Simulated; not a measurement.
**MoSe2 (model structure): converging an optical spectrum**

Numerical settings are varied one series at a time, to find where the response of MoSe2 (model structure) stops changing and what that costs.

Main program and level: unnamed code; DFT, PBE, plane-wave PAW, default files, scalar-relativistic, independent-particle optical response without local fields.

## 1. Set-up

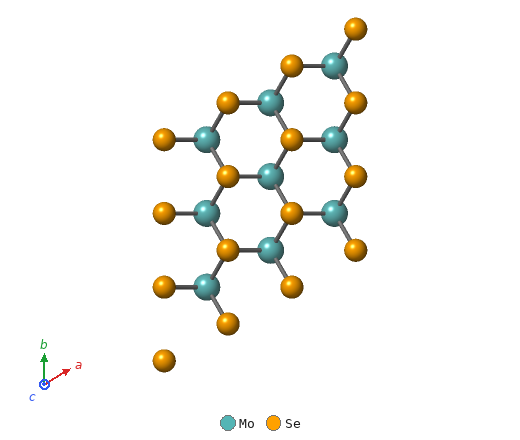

The starting structure, seen from above (molybdenum teal, selenium orange). 3×3×1 cells are drawn. Bonds to atoms that aren't drawn are left out. Some periodic images of atoms are drawn too.

The cell holds 3 atoms: 1 Mo and 2 Se. Cell: a = 3.394 Å, b = 3.394 Å, c = 30.419 Å, α = 90.0°, β = 90.0°, γ = 60.0°. All S replaced by Se in a single layer of MoS2. Vacuum lies along c. The height across the vacuum is the one that the program set for its solve, not the one typed.

## 2. Relaxation

Spectra hang on bond lengths, so the cell is first brought to its minimum.

Input file input.yaml:

```yaml
crystal:
  lattice:
    - [3.3943956, 0.0, 0.0]
    - [1.6971978, 2.93963283, 0.0]
    - [0.0, 0.0, 19.08115]
  atoms:
    - { symbol: Mo, position: [0.66666667, 0.66666667, 0.5001731] }
    - { symbol: Se, position: [0.0, 0.0, 0.41327313] }
    - { symbol: Se, position: [0.0, 0.0, 0.58672687] }
  periodic: [true, true, false]
kpoints:
  mp_grid: { grid: [8, 8, 1] }
scf:
  occupations: { method: fermi_dirac, width: 0.05 }
hamiltonian:
  xc: pbe
  pseudopotentials: { kind: paw }
output:
  forces: true
  stress: true
relax:
  f_tol: 0.02
  max_steps: 50
  cell: {}
```

Run with:

```sh
$ dft run input.yaml --threads 4 --pin off --max-ram 8192MiB --backend cpu --events-out ev --progress --plain --runs-dir out
```

Numbers of over 12 decimals in the logs are rounded to 6 here.

The log of the run:

```text
[...]
cell:  # Å, volume = 290.3556 Å³
    - [3.319896, 0, 0]
    - [1.659948, 2.875115, 0]
    - [0, 0, 30.419393662002]
  atoms:
    - { symbol: Mo, position: [0.666667, 0.666667, 0.313671] }
    - { symbol: Se, position: [-5.650165874319579e-19, 3.700743401630845e-17, 0.258808] }
    - { symbol: Se, position: [6.606854025808074e-19, 3.7007434016308443e-17, 0.368534] }
[key lines of the parts left out:]
SCF converged after 8 iterations
Free energy (F): -15896.226448 eV
Fermi energy:    -4.585997 eV
P = ½ c Tr σ = 0.0008 N/m
```

Run time: 17 s. Hardware: 4 threads of Arm Neoverse N1, shared host; peak memory 0.57 GiB; 65 s of CPU time.

The relaxation ends with a largest force component of 3.2e-4 eV/Å.

## 3. Ground state and bands

The self-consistent density comes first; it also tells whether there is a gap, which decides the occupations and the need for a Drude term.

Input file input.yaml:

```yaml
crystal:
  lattice:
    - [3.3198962711, 0.0, 0.0]
    - [1.6599481355, 2.8751145087, 0.0]
    - [0.0, 0.0, 18.34]
  atoms:
    - { symbol: Mo, position: [0.6666666667, 0.6666666667, 0.5000006724] }
    - { symbol: Se, position: [0.0, 0.0, 0.409002105] }
    - { symbol: Se, position: [0.0, 0.0, 0.590997895] }
kpoints:
  mp_grid: { grid: [8, 8, 1] }
  band_path:
    path:
      - [0.0, 0.0, 0.0]
      - [0.0, -0.5, 0.0]
      - [0.33333333, -0.33333333, 0.0]
      - [0.0, 0.0, 0.0]
    npoints: 16
scf:
  occupations: { method: fermi_dirac, width: 0.05 }
  n_extra_bands: 7
hamiltonian:
  xc: pbe
  pseudopotentials: { kind: paw }
output:
  forces: true
  stress: true
  populations: true
  write_bands: true
```

The log of the run:

```text
[...]
Crystal: 3 atoms, lattice volume = 175.057 Å³
Basis set: ecut = 420 eV, 3457 PW (Γ), exchange–correlation on 48×48×250 points (8 copies of the dense FFT grid, shifted against one another)
Bands: 30, of which v1, the nominal top of the filled ones, is band 23 counted from 1 (22 counted from 0)
[...]
k-points: 10 of 64 (time reversal used)
[...]
SCF 1 converged in 7 iterations: F = -15896.226446 eV  dr2 = 9.66e-9
[...]
SCF converged after 7 iterations
Free energy (F): -15896.226446 eV
[...]
Fermi energy:    1.422662 eV
[...]
```

Wall time 6.1 s (4 threads); peak memory 0.51 GiB; 23 s of CPU time.

There is a gap, 1.45 eV on the path, so no carriers' term is needed.

## 4. Spectrum

With the density converged, the vertical transitions are summed over the zone.

input.yaml, the sections that differ from step 3:

```yaml
kpoints:
  mp_grid: { grid: [8, 8, 1] }
scf:
  occupations: { method: fixed }
output:
  optics:
    e_range: [0, 15]
    de: 0.05
    sigma: 0.15
    nscf_kmesh: { grid: [21, 21, 1] }
    bands: { spectra_wanted_up_to: 15 }
# crystal, hamiltonian: as in step 3
```

The log of the run:

```text
[...]
Crystal: 3 atoms, lattice volume = 175.057 Å³
Basis set: ecut = 420 eV, 3457 PW (Γ)
Bands: 28, of which v1, the nominal top of the filled ones, is band 23 counted from 1 (22 counted from 0)
[...]
k-points: 10 of 64 (time reversal used)
[...]
SCF 1 converged in 10 iterations: F = -15896.226465 eV  dr2 = 1.74e-12
[...]
SCF converged after 10 iterations
Free energy (F): -15896.226465 eV
[...]
Fermi energy:    0.583392 eV
[...]
(head of the table of spectra)
# eps_inf(xx yy zz) = 6.811425 6.811425 3.910816
# eps_inf_bands = all
# eps_inf_summed_bands(xx yy zz) = 6.784789 6.784789 3.886479
# eps_inf_completed(xx yy zz) = 6.811425 6.811425 3.910816
# k_sum = mesh_cells
# eps2_relative_error = 0.0092
# eps_inf_relative_error = 0.0037
# f_sum_n_eff(xx yy zz) = 22.054575 22.054575 22.291480 of n_electrons = 46.000000
# f_sum_n_eff_momentum_only(xx yy zz) = 19.942542 19.942542 20.057916
# n_bands = 63
# n_bands_set_by = photon_energy
# valid_up_to_ev = 20.880265
# evaluated_top_ev = 85.000000
# all_electron_strengths = true
# band_completion = completed
# lanczos_steps = 8
# wanted_up_to_ev = 15.000000
# change_inside_cells = 0.0007 (estimated)
```

Elapsed: 68 s, on 4 threads; peak memory 1.3 GiB.

The absorbance of the free sheet, E ∥ x or y has structure finer than the step of the table below, so its rows give means over 0.5 eV, whole bins alone (the curve runs from 0 to 15 eV). Peaks (eV: height): 2.40: 21.7, 3.10: 20.8, 3.95: 20.1, 5.75: 17.3, 9.80: 17.4.

Table of absorbance of the free sheet, E ∥ x or y by photon energy; means over each step:

```tsv
photon energy (eV)	absorbance of the free sheet, E ∥ x or y (%)
0.5	0
1.0	0.0124
1.5	2.74
2.0	7.14
2.5	17.5
3.0	18.0
3.5	16.2
4.0	17.9
4.5	15.2
5.0	13.9
5.5	15.6
6.0	13.4
6.5	7.14
7.0	7.30
7.5	4.62
8.0	7.41
8.5	6.93
9.0	8.89
9.5	14.8
10.0	15.7
10.5	14.0
11.0	13.7
11.5	11.9
12.0	9.59
12.5	10.8
13.0	8.09
13.5	7.79
14.0	8.02
14.5	7.35
```

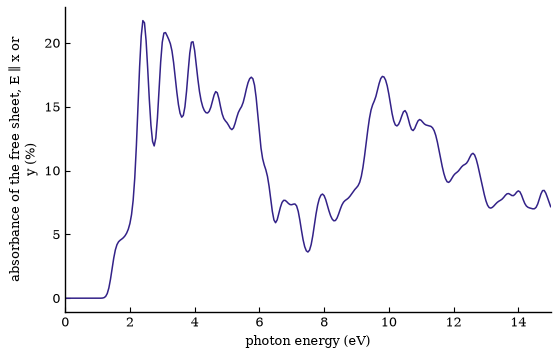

Absorbance of the free sheet, E ∥ x or y, plotted against photon energy.

## 5. K-mesh of the sum at mesh points

A plain sum over mesh points converges slowly, because sharp features of the joint density of states are sampled at few places.

Edit input.yaml of step 4 so:

```diff
@@ -21,3 +21,4 @@
     sigma: 0.15
-    nscf_kmesh: { grid: [21, 21, 1] }
+    nscf_kmesh: { grid: [8, 8, 1] }
+    kdotp_interpolation: "off"
     bands: { spectra_wanted_up_to: 15 }
```

The other runs of the series differ from it in this setting alone.

```tsv
k-mesh of the sum at mesh points	static polarisability along x (Å)	against the last (%)	curve against the last (%)	time	memory (GiB)
8×8×1	8.522	+0.47	25.1	12 s	0.55
10×10×1	8.456	-0.30	16.8	15 s	0.57
14×14×1	8.483	+0.01	12.4	23 s	0.62
19×19×1	8.482	-0.00	5.3	36 s	0.81
25×25×1	8.482	+0.00	2.2	56 s	1.1
34×34×1	8.482	+0.00	0.0	95 s	1.6
```

The curve's departure is the area between Im ε of a run and of the last, over the area under the last, as far as both reach. Times are for 4 threads of Arm Neoverse N1, shared host.

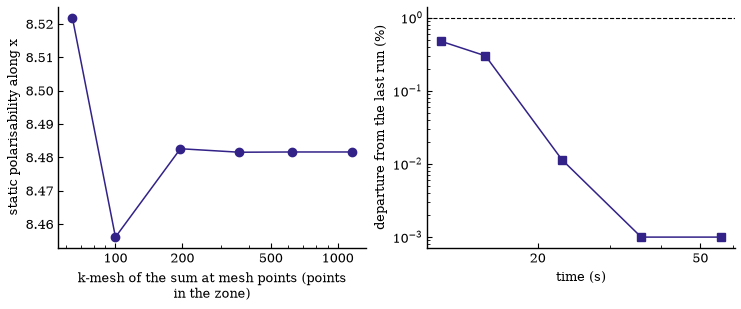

The result against the k-mesh of the sum at mesh points, and its departure from the last run against time; the dashed line marks 1 %.

The absorbance of the free sheet has structure finer than the step of the table below, so its rows give means over 1 eV, whole bins alone (the curve runs from 0 to 15 eV). Peaks (eV: height): 8×8×1 2.4: 22.1, 3.0: 23.5, 3.9: 29.0, 5.0: 17.7, 5.8: 18.7, 9.7: 23.0, 11.1: 19.1; 19×19×1 2.4: 21.6, 3.0: 21.3, 4.0: 21.6, 4.5: 17.6, 5.8: 17.0, 9.9: 18.1, 11.3: 15.6; 34×34×1 2.4: 21.7, 3.1: 20.8, 4.0: 20.1, 5.8: 17.3, 9.8: 17.5, 12.6: 11.6.

The runs together. The absorbance of the free sheet by photon energy; means over each step:

```tsv
photon energy (eV)	8×8×1 (%)	19×19×1 (%)	34×34×1 (%)
1	0.0917	0.335	0.326
2	9.54	9.58	9.60
3	16.4	17.2	17.2
4	16.8	16.1	16.3
5	14.1	14.7	14.6
6	13.2	12.6	12.7
7	5.72	6.54	6.50
8	7.28	6.50	6.45
9	8.17	9.70	9.70
10	16.0	15.3	15.4
11	13.1	13.8	13.6
12	10.9	9.97	10.1
13	8.31	8.64	8.71
14	7.34	7.73	7.80
```

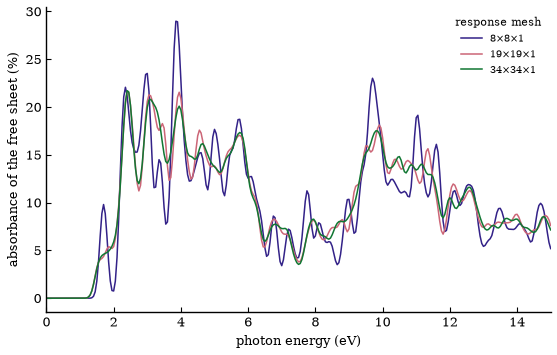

Absorbance of the free sheet, plotted against photon energy.

Even the cheapest run, 8×8×1, lies within 1 % of the last. The whole curve is within 5 % from 25×25×1 on.

## 6. K-mesh with k·p interpolation

Interpolation inside the mesh's cells should converge on much coarser meshes.

Edit input.yaml of step 5 so:

```diff
@@ -21,4 +21,3 @@
     sigma: 0.15
-    nscf_kmesh: { grid: [8, 8, 1] }
-    kdotp_interpolation: "off"
+    nscf_kmesh: { grid: [9, 9, 1] }
     bands: { spectra_wanted_up_to: 15 }
```

The other runs of the series differ from it in this setting alone.

```tsv
k-mesh with k·p interpolation	static polarisability along x (Å)	against the last (%)	main peak (eV)	curve against the last (%)	time	memory (GiB)
9×9×1	8.481	-0.01	2.42	0.1	31 s	0.87
12×12×1	8.48	-0.01	2.42	0.1	35 s	0.99
15×15×1	8.481	-0.01	2.42	0.1	48 s	1.1
21×21×1	8.481	+0.00	2.42	0.3	68 s	1.3
27×27×1	8.481	+0.00	2.42	0.0	95 s	1.6
```

Times are for 4 threads of Arm Neoverse N1, shared host.

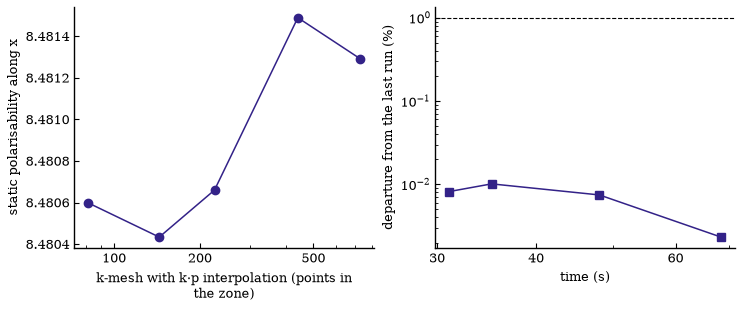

The result against the k-mesh with k·p interpolation, and its departure from the last run against time; the dashed line marks 1 %.

The absorbance of the free sheet has structure finer than the step of the table below, so its rows give means over 0.5 eV, whole bins alone (the curve runs from 0 to 15 eV). Peaks (eV: height): 9×9×1 2.40: 21.7, 3.10: 20.8, 3.95: 20.1, 5.75: 17.3, 9.80: 17.4; 15×15×1 2.40: 21.7, 3.10: 20.8, 3.95: 20.1, 5.75: 17.3, 9.80: 17.4; 27×27×1 2.40: 21.7, 3.10: 20.8, 3.95: 20.1, 5.75: 17.3, 9.80: 17.4.

The runs together. The absorbance of the free sheet by photon energy; means over each step:

```tsv
photon energy (eV)	9×9×1 (%)	15×15×1 (%)	27×27×1 (%)
0.5	0	0	0
1.0	0.0111	0.0111	0.0111
1.5	2.73	2.73	2.73
2.0	7.16	7.16	7.16
2.5	17.5	17.5	17.5
3.0	17.9	17.9	18.0
3.5	16.3	16.3	16.3
4.0	17.9	17.9	17.9
4.5	15.3	15.3	15.3
5.0	13.9	13.9	13.9
5.5	15.6	15.6	15.6
6.0	13.3	13.3	13.4
6.5	7.13	7.13	7.13
7.0	7.32	7.32	7.32
7.5	4.59	4.59	4.60
8.0	7.42	7.43	7.42
8.5	6.90	6.91	6.91
9.0	8.89	8.89	8.89
9.5	14.8	14.8	14.8
10.0	15.7	15.7	15.7
10.5	14.0	14.0	14.0
11.0	13.6	13.6	13.7
11.5	11.9	11.9	11.9
12.0	9.58	9.57	9.57
12.5	10.8	10.9	10.9
13.0	8.09	8.09	8.09
13.5	7.80	7.80	7.80
14.0	8.01	8.01	8.02
14.5	7.33	7.33	7.33
```

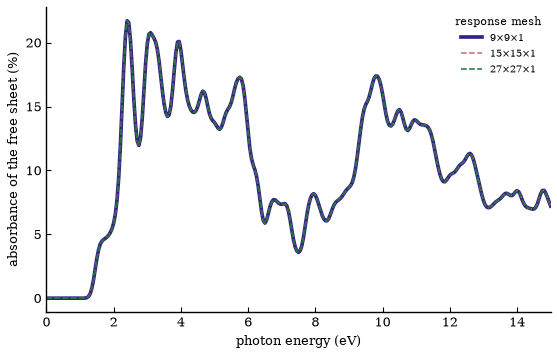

Absorbance of the free sheet, plotted against photon energy.

Even the cheapest run, 9×9×1, lies within 1 % of the last. The whole curve is within 5 % from 9×9×1 on.

## 7. Number of bands

Each empty band adds transitions at higher energy and a little to the static response.

Edit input.yaml of step 6 so:

```diff
@@ -21,3 +21,3 @@
     sigma: 0.15
-    nscf_kmesh: { grid: [9, 9, 1] }
-    bands: { spectra_wanted_up_to: 15 }
+    nscf_kmesh: { grid: [21, 21, 1] }
+    bands: { spectra_wanted_up_to: 6 }
```

The other runs of the series differ from it in this setting alone.

```tsv
number of bands	polarisability from the summed bands alone (angstrom)	against the last (%)	main peak (eV)	time	memory (GiB)
34 bands	8.2	-3.21	2.42	53 s	0.99
45 bands	8.403	-0.81	2.42	58 s	1.1
63 bands	8.443	-0.35	2.42	68 s	1.3
108 bands	8.464	-0.10	2.42	1.8 min	1.4
187 bands	8.472	+0.00	2.42	3.7 min	2
```

Times are for 4 threads of Arm Neoverse N1, shared host.

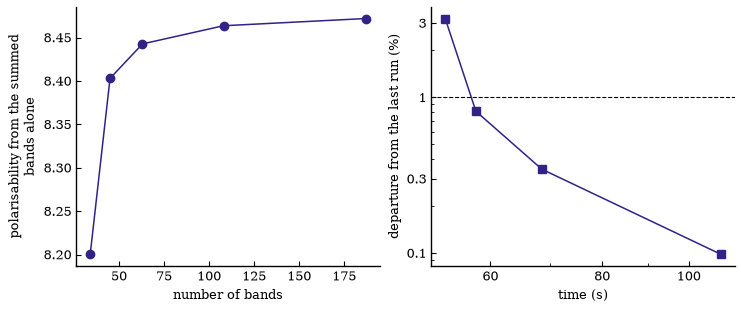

The result against the number of bands, and its departure from the last run against time; the dashed line marks 1 %.

The absorbance of the free sheet has structure finer than the step of the table below, so its rows give means over 0.25 eV, whole bins alone (the curve runs from 0 to 6.25 eV). Peaks (eV: height): 34 bands 2.400: 21.7, 3.100: 20.8, 3.950: 20.1, 5.750: 17.3; 63 bands = 187 bands 2.400: 21.7, 3.100: 20.8, 3.950: 20.1, 5.750: 17.3.

The runs together. Table of absorbance of the free sheet by photon energy; means over each step:

```tsv
photon energy (eV)	34 bands (%)	63 bands = 187 bands (%)
1.00	8.1e-4	9.3e-4
1.25	0.289	0.306
1.50	2.94	2.96
1.75	4.69	4.65
2.00	6.22	6.19
2.25	15.0	15.0
2.50	19.3	19.2
2.75	13.1	13.1
3.00	19.1	19.2
3.25	19.8	19.7
3.50	15.6	15.5
3.75	16.5	16.5
4.00	18.9	18.9
4.25	15.3	15.2
4.50	15.1	15.1
4.75	15.5	15.4
5.00	13.7	13.7
5.25	13.8	13.8
5.50	15.5	15.5
5.75	17.0	17.0
6.00	13.2	13.2
```

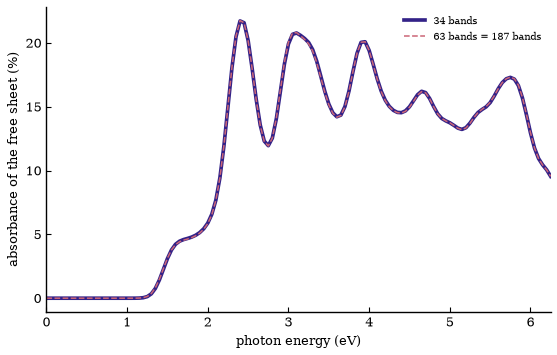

Absorbance of the free sheet, plotted against photon energy.

From 45 bands on, the result stays within 1 % of the last run, at 26 % of its time. With the program's estimate for the higher bands added, the runs give 8.481 to 8.484, so the estimate removes most of this error.

## 8. Basis size

The basis has to describe filled and empty states alike.

Edit input.yaml of step 7 so:

```diff
@@ -16,2 +16,4 @@
   pseudopotentials: { kind: paw }
+basis:
+  ecutwfc: 230.0
 output:
@@ -22,2 +24,2 @@
     nscf_kmesh: { grid: [21, 21, 1] }
-    bands: { spectra_wanted_up_to: 6 }
+    bands: { spectra_wanted_up_to: 15 }
```

The other runs of the series differ from it in this setting alone.

```tsv
basis size	static polarisability along x (Å)	against the last (%)	main peak (eV)	curve against the last (%)	time	memory (GiB)
230 eV	8.516	+0.41	2.41	3.9	32 s	0.87
290 eV	8.469	-0.15	2.42	0.6	43 s	0.99
360 eV	8.482	+0.01	2.42	0.1	60 s	1.1
420 eV	8.481	+0.00	2.42	0.1	68 s	1.3
520 eV	8.481	-0.00	2.42	0.0	95 s	1.4
670 eV	8.481	+0.00	2.42	0.0	2.4 min	1.8
```

Times are for 4 threads of Arm Neoverse N1, shared host.

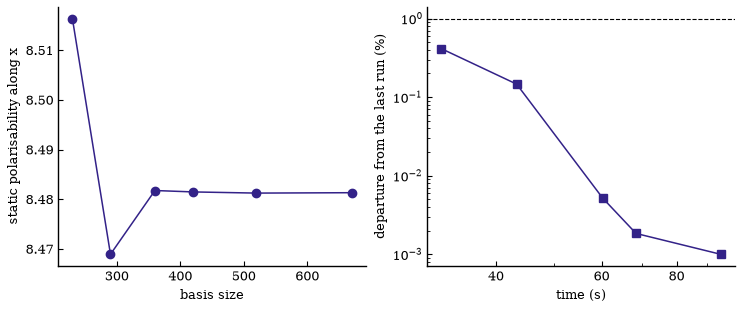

The result against the basis size, and its departure from the last run against time; the dashed line marks 1 %.

Even the cheapest run, 230 eV, lies within 1 % of the last. The whole curve is within 5 % from 230 eV on.

## 9. K-mesh of the static perturbation run

This series holds local fields and the functional's kernel, unlike the sums above. Perturbation theory needs no empty bands, but the field response converges with the mesh more slowly than the energy.

Input file input.yaml:

```yaml
crystal:
  lattice:
    - [3.3198962711, 0.0, 0.0]
    - [1.6599481355, 2.8751145087, 0.0]
    - [0.0, 0.0, 18.34]
  atoms:
    - { symbol: Mo, position: [0.6666666667, 0.6666666667, 0.5000006724] }
    - { symbol: Se, position: [0.0, 0.0, 0.409002105] }
    - { symbol: Se, position: [0.0, 0.0, 0.590997895] }
  periodic: [true, true, false]
kpoints:
  mp_grid: { grid: [5, 5, 1] }
scf:
  occupations: { method: fixed }
hamiltonian:
  xc: pbe
  pseudopotentials: { kind: paw }
dielectric:
  field_mesh: kpoints
```

The other runs of the series differ from it in this setting alone.

```tsv
k-mesh of the static perturbation run	static polarisability along x (Å)	against the last (%)	time	memory (GiB)
5×5×1	7.591	-5.72	23 s	0.78
7×7×1	7.899	-1.89	36 s	0.94
10×10×1	8.029	-0.27	70 s	1.3
13×13×1	8.051	+0.00	1.8 min	1.7
```

Times are for 4 threads of Arm Neoverse N1, shared host.

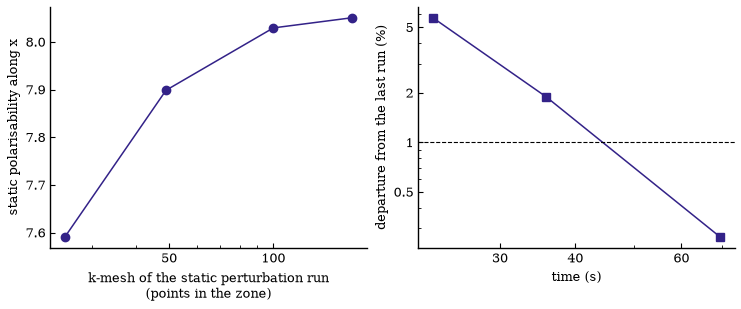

The result against the k-mesh of the static perturbation run, and its departure from the last run against time; the dashed line marks 1 %.

From 10×10×1 on, the result stays within 1 % of the last run, at 63 % of its time.

## 10. Results

```json
{
  "k-mesh of the sum at mesh points": "8×8×1 (8.522 Å, 12 s)",
  "k-mesh with k·p interpolation": "9×9×1 (8.481 Å, 31 s)",
  "number of bands": "45 bands (8.403 angstrom, 58 s)",
  "basis size": "230 eV (8.516 Å, 32 s)",
  "k-mesh of the static perturbation run": "10×10×1 (8.029 Å, 70 s)"
}
```

Settings that hold the static response within 1 %: k-mesh of the static perturbation run: 10×10×1; number of bands (summed bands alone): 45 bands; k-mesh of the sum at mesh points: 8×8×1; basis size: 230 eV; k-mesh with k·p interpolation: 9×9×1. The static response is most sensitive to the k-mesh of the static perturbation run, where the cheapest run is off by 5.7 %. For the whole curve within 5 %: k-mesh of the sum at mesh points: 25×25×1; k-mesh with k·p interpolation: 9×9×1; basis size: 230 eV. Converging each setting alone doesn't prove that they hold together. Convergence concerns the numerics only. In the base spectrum excitons and phonon-assisted transitions are missing, and so are local fields; PBE gaps are as a rule too small, which pulls the onset down and the polarisability up. In the base run ε includes the program's bounded estimate of what the bands above those summed add. In the base run the cell is 18.3 Å high, and the in-plane polarisability is (ε − 1) times that height over 4π; a run in another cell uses its own height.

[Logs are printed without paths, hosts, clocks, repeated set-up lines and the standing remarks that a program may print on its own settings, such as how far it seeks lower states.]

[Hosts, paths, dates, database ids (printed as entryN), source tags and the programs' standing remarks are cut or masked in the printed files.]
